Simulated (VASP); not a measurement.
Single-point calculation, with input and output: I

System: I (P-1, 1 atom in the cell).
Method: Kohn-Sham DFT of a periodic cell, PBE, VASP PAW PBE potentials, recommended, no spin polarisation (VASP 6.6.1).

The structure derives from a Materials Project entry. It belongs to a series of runs on one base structure; here: grid = ENCUT=520 k=5x5x5 ISMEAR=0 SIGMA=0.05 PREC=Accurate EDIFF=1e-06 LREAL=False ADDGRID=False LASPH=True; cell strained at random at fixed volume.

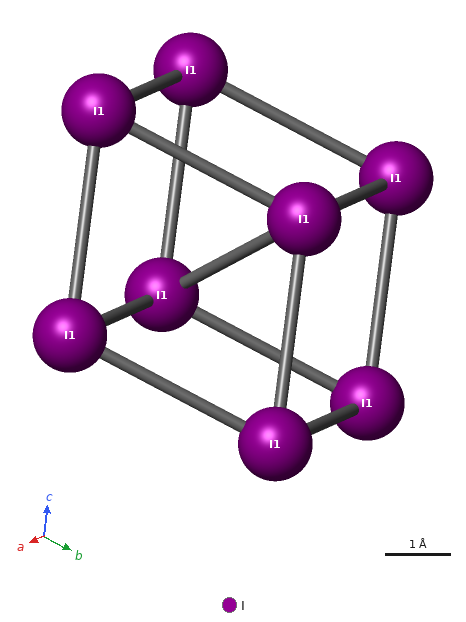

The input geometry (ball-and-stick view of the cell of the calculation, seen slightly off an axis; atoms are numbered from 1 in the order of the input). Near neighbours in the crystal (not all of them lie inside the picture): I has 8 I at 3.56 to 3.70 Å.

### INCAR
```
SYSTEM = I
PREC = Accurate
ENCUT = 520
EDIFF = 1E-6
ISMEAR = 0
SIGMA = 0.05
LREAL = .FALSE.
LASPH = .TRUE.
NELM = 100
ALGO = Normal
ISIF = 2
LWAVE = .FALSE.
LCHARG = .FALSE.
GGA = PE
NBANDS = 10
ADDGRID = .FALSE.
```

### KPOINTS
```
Automatic mesh
0
G
  5 5 5
  0 0 0
```

### POSCAR
```
I
1.0
   -2.1240960000      2.1667550000      2.1089740000
    2.1114880000     -2.1329730000      2.0625830000
    2.0399160000      2.0487930000     -2.0751920000
I
1
Direct
    0.0126280000     -0.0160290000     -0.0040210000
```

Run as:
```bash
cat potpaw_PBE.64/I/POTCAR > POTCAR
mpirun -np 1 vasp_std > vasp.out
```

### OSZICAR
```
N       E                     dE             d eps       ncg     rms          rms(c)
DAV:   1     0.196264938999E+02    0.19626E+02   -0.24147E+03  1260   0.485E+02
DAV:   2    -0.334880903854E+00   -0.19961E+02   -0.19546E+02  1674   0.835E+01
DAV:   3    -0.112965141591E+01   -0.79477E+00   -0.75633E+00  1548   0.165E+01
DAV:   4    -0.113715084974E+01   -0.74994E-02   -0.74979E-02  1526   0.199E+00
DAV:   5    -0.113724498918E+01   -0.94139E-04   -0.94137E-04  1546   0.210E-01    0.352E+00
DAV:   6    -0.113380974463E+01    0.34352E-02   -0.57887E-03  1418   0.341E-01    0.215E+00
DAV:   7    -0.113388754020E+01   -0.77796E-04   -0.83445E-03  1416   0.429E-01    0.192E-01
DAV:   8    -0.113379102167E+01    0.96519E-04   -0.68319E-04  1372   0.127E-01    0.365E-02
DAV:   9    -0.113379097873E+01    0.42939E-07   -0.22890E-05  1482   0.275E-02    0.150E-02
DAV:  10    -0.113379134521E+01   -0.36648E-06   -0.18511E-06  1476   0.790E-03
   1 F= -.11337913E+01 E0= -.11319422E+01  d E =-.369830E-02
```

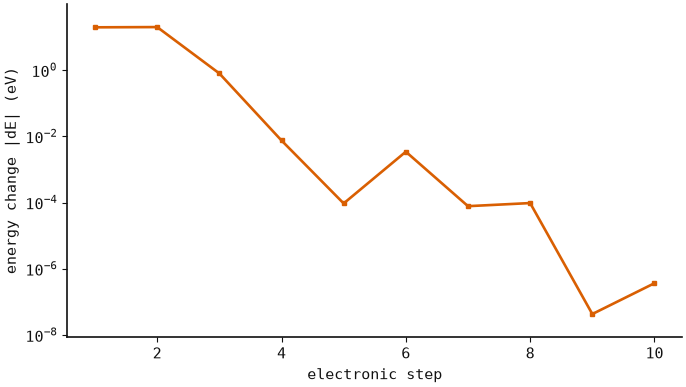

Convergence of the self-consistent field: energy change |dE| against the electronic step. It takes 10 electronic steps. The density is held fixed in the first few steps, and dE rises again when its update begins.

### Parts of OUTCAR
```
SYSTEM = I
   PREC = Accurate
   ENCUT = 520
   EDIFF = 1E-6
   ISMEAR = 0
   LREAL = .FALSE.
   LASPH = .TRUE.
   NELM = 100
   ISIF = 2
   GGA = PE

 Found     63 irreducible k-points:

 Following reciprocal coordinates:
            Coordinates               Weight
  0.000000  0.000000  0.000000      1.000000
  0.200000  0.000000 -0.000000      2.000000
  0.400000  0.000000  0.000000      2.000000
 -0.000000  0.200000 -0.000000      2.000000
  0.200000  0.200000 -0.000000      2.000000
  0.400000  0.200000 -0.000000      2.000000
   k-points           NKPTS =     63   k-points in BZ     NKDIM =     63   number of bands    NBANDS=     10
   number of dos      NEDOS =    301   number of ions     NIONS =      1
   total plane-waves  NPLWV =  21952
   dimension x,y,z NGX =    28 NGY =   28 NGZ =   28
   dimension x,y,z NGXF=    56 NGYF=   56 NGZF=   56
   ions per type =               1
   NGX,Y,Z   is equivalent  to a cutoff of  12.60, 12.78, 13.08 a.u.
   NGXF,Y,Z  is equivalent  to a cutoff of  25.19, 25.56, 26.16 a.u.
 SYSTEM =  I
   PREC   = accura    normal or accurate (medium, high low for compatibility)
   ISTART =      0    job   : 0-new  1-cont  2-samecut
   ICHARG =      2    charge: 1-file 2-atom 10-const
   ISPIN  =      1    spin polarized calculation?
   LNONCOLLINEAR =      F non collinear calculations
   LSORBIT =      F    spin-orbit coupling
   LASPH  =      T    aspherical Exc in radial PAW
   ENCUT  =  520.0 eV  38.22 Ry    6.18 a.u.   6.87  6.77  6.62*2*pi/ulx,y,z
   NELM   =    100;   NELMIN=  2; NELMDL= -5     # of ELM steps
   EDIFF  = 0.1E-05   stopping-criterion for ELM
   LREAL  =      F    real-space projection
   EDIFFG = 0.1E-04   stopping-criterion for IOM
   NSW    =      0    number of steps for IOM
   IBRION =     -1    ionic relax: 0-MD 1-quasi-New 2-CG
   NFREE  =      0    steps in history (QN), initial steepest desc. (CG)
   ISIF   =      2    stress and relaxation
   ISYM   =      2    0-nonsym 1-usesym 2-fastsym
   POTIM  = 0.5000    time-step for ionic-motion
   TEBEG  =    0.0;   TEEND  =   0.0 temperature during run
   PSTRESS=    0.0 pullay stress
   NELECT =       7.0000    total number of electrons
   NUPDOWN=      -1.0000    fix difference up-down
   EMIN   =  10.00;   EMAX   =-10.00  energy-range for DOS
   EFERMI =   0.00;   METHOD = LEGACY
   ISMEAR =     0;   SIGMA  =   0.05  broadening in eV -4-tet -1-fermi 0-gaus
   EFERMI_NEDOS =   21; number of points for ismear=-14 and -15
   IALGO  =     38    algorithm
   IMIX   =      4    mixing-type and parameters
     AMIX     =   0.40;   BMIX     =  1.00
     AMIX_MAG =   1.60;   BMIX_MAG =  1.00
  volume/ion in A,a.u.               =      36.48       246.21
  Fermi-wavevector in a.u.,A,eV,Ry     =   0.944215  1.784308 12.130170  0.891542
  Thomas-Fermi vector in A             =   2.071998
   LORBIT       =      0    0 simple, 1 ext, 2 COOP (PROOUT), +10 PAW based schemes
   GGA     = PE    functional components
   LHFCALC =     F    Hartree Fock is set to
   AEXX    =    0.0000 exact exchange contribution
   IVDW    =     0    specifies the selected vdW correction
   LEPSILON=     F    determine dielectric tensor
   LRPA    =     F    only Hartree local field effects (RPA)
 non-spin polarized calculation
 Gauss-broadening in eV      SIGMA  =   0.05
  energy-cutoff  :      520.00
  volume of cell :       36.48
 maximum number of plane-waves:       997
   NGX = 13   NGY = 13   NGZ = 13

 number of electron       7.0000000 magnetization

 Free energy of the ion-electron system (eV)
  ---------------------------------------------------
  ext. energy  EPLUGINS =         0.00000000
  ---------------------------------------------------
  free energy    TOTEN  =        -1.13379135 eV

  energy without entropy =       -1.13009305  energy(sigma->0) =       -1.13194220

 E-fermi :   4.1677     XC(G=0):  -8.9218     alpha+bet : -9.7160

 val. band max:        4.1584176919   @ k =  -0.0000   0.2000  -0.0000
 cond. band min:       4.1708963349   @ k =  -0.4000  -0.0000   0.2000
 fundamental gap:      0.0124786430
 Fermi energy:         4.1677418616

 k-point     1 :       0.0000    0.0000    0.0000
  band No.  band energies     occupation
      1      -9.1998      2.00000
      2       4.7391      0.00000
      3       4.8916      0.00000
      4       5.0020      0.00000
      5      10.9109      0.00000
      6      13.6043      0.00000
      7      13.7483      0.00000
      8      14.1833      0.00000
      9      16.0498      0.00000
     10      16.2711      0.00000

 k-point     2 :       0.2000    0.0000   -0.0000
  band No.  band energies     occupation
      1      -8.8199      2.00000
      2       2.7026      2.00000
      3       4.2683      0.00445
      4       4.8440      0.00000
      5      11.5110      0.00000
      6      12.5808      0.00000
      7      13.8957      0.00000
      8      15.4527      0.00000
      9      15.7239      0.00000
     10      15.8266      0.00000

 k-point     3 :       0.4000    0.0000    0.0000
  band No.  band energies     occupation
      1      -8.0486      2.00000
      2       0.1922      2.00000
      3       3.5236      2.00000
      4       4.6781      0.00000
      5      10.1589      0.00000
      6      11.5388      0.00000
      7      16.2251      0.00000
      8      16.3669      0.00000
      9      18.0633      0.00000
     10      19.1025      0.00000

 k-point     4 :      -0.0000    0.2000   -0.0000
  band No.  band energies     occupation
      1      -8.7976      2.00000
      2       2.7566      2.00000
      3       4.1584      1.20801
      4       4.7976      0.00000
      5      11.4776      0.00000
      6      12.4956      0.00000
      7      13.9658      0.00000
      8      15.2688      0.00000
      9      15.6943      0.00000
     10      15.8103      0.00000

 k-point     5 :       0.2000    0.2000   -0.0000
  band No.  band energies     occupation
      1      -8.1797      2.00000
      2       0.9572      2.00000
      3       3.0756      2.00000
      4       4.4397      0.00000
      5      11.4715      0.00000
      6      12.1755      0.00000
      7      14.2550      0.00000
      8      15.3673      0.00000
      9      17.8631      0.00000
     10      18.8883      0.00000

 k-point     6 :       0.4000    0.2000   -0.0000
  band No.  band energies     occupation
      1      -7.7687      2.00000
      2       0.2098      2.00000
      3       2.1168      2.00000
      4       4.2608      0.00847
      5      11.1757      0.00000
      6      12.6380      0.00000
      7      15.2894      0.00000
      8      16.0267      0.00000
      9      18.9493      0.00000
     10      20.0190      0.00000

 [... further k-points ...]

------------------------ aborting loop because EDIFF is reached ----------------------------------------

  FORCE on cell =-STRESS in cart. coord.  units (eV):
  Direction    XX          YY          ZZ          XY          YZ          ZX
  --------------------------------------------------------------------------------------
  -------------------------------------------------------------------------------------
  Total       -0.2349409     -0.1935348     -0.1834570     -0.8333422      0.3814964     -0.0750019
  in kB      -10.3171475     -8.4988468     -8.0562950    -36.5952217     16.7529579     -3.2936203
  external PRESSURE =      -8.9574298 kB  Pullay stress =       0.0000000 kB

 VOLUME and BASIS-vectors are now :
 -----------------------------------------------------------------------------
  energy-cutoff  :      520.00
  volume of cell :       36.48
      direct lattice vectors                 reciprocal lattice vectors
    -2.124096000  2.166755000  2.108974000     0.005496097  0.235420953  0.237828778
     2.111488000 -2.132973000  2.062583000     0.241671392  0.002899229  0.240425590
     2.039916000  2.048793000 -2.075192000     0.245788549  0.242134979 -0.001217987

 POSITION                                       TOTAL-FORCE (eV/Angst)
 -----------------------------------------------------------------------------------
      4.08253     -0.03087     -0.01069         0.000000     -0.000000     -0.000000
 -----------------------------------------------------------------------------------
    total drift:                                0.000000      0.000000      0.000001

  FREE ENERGIE OF THE ION-ELECTRON SYSTEM (eV)
  ---------------------------------------------------
  free  energy   TOTEN  =        -1.1337913452 eV

  energy  without entropy=       -1.1300930480  energy(sigma->0) =       -1.13194220
```

### CONTCAR
```
I
   1.00000000000000
    -2.1240960000000002    2.1667550000000002    2.1089739999999999
     2.1114880000000000   -2.1329729999999998    2.0625830000000001
     2.0399159999999998    2.0487929999999999   -2.0751919999999999
  I
     1
Direct
     0.0126279999999994    0.9839709999999968    0.9959789999999984

  0.00000000E+00  0.00000000E+00  0.00000000E+00
```

### Results in brief

```tsv
quantity	value
outcome	converged
space group (tolerance 0.01 Å)	P-1 (2)
electrons treated	7
free energy	−1.1338 eV
Fermi energy	4.168 eV
gap on the k-point mesh	none (metallic)
pressure	−0.90 GPa
largest force (length of the vector)	under 0.001 eV/Å
hardware	1 thread of Intel Xeon (Sapphire Rapids), 288 GiB of memory available, shared host
wall time	11 s
peak memory	0.16 GiB
```

Settings chosen away from the usual ones: grid = ENCUT=520 k=5x5x5 ISMEAR=0 SIGMA=0.05 PREC=Accurate EDIFF=1e-06 LREAL=False ADDGRID=False LASPH=True; cell strained at random at fixed volume. The settings depart from the standard set-up of this series, which can bear on the numbers. The cell holds an odd number of electrons but the run has no spin polarisation, so it comes out as a metal.
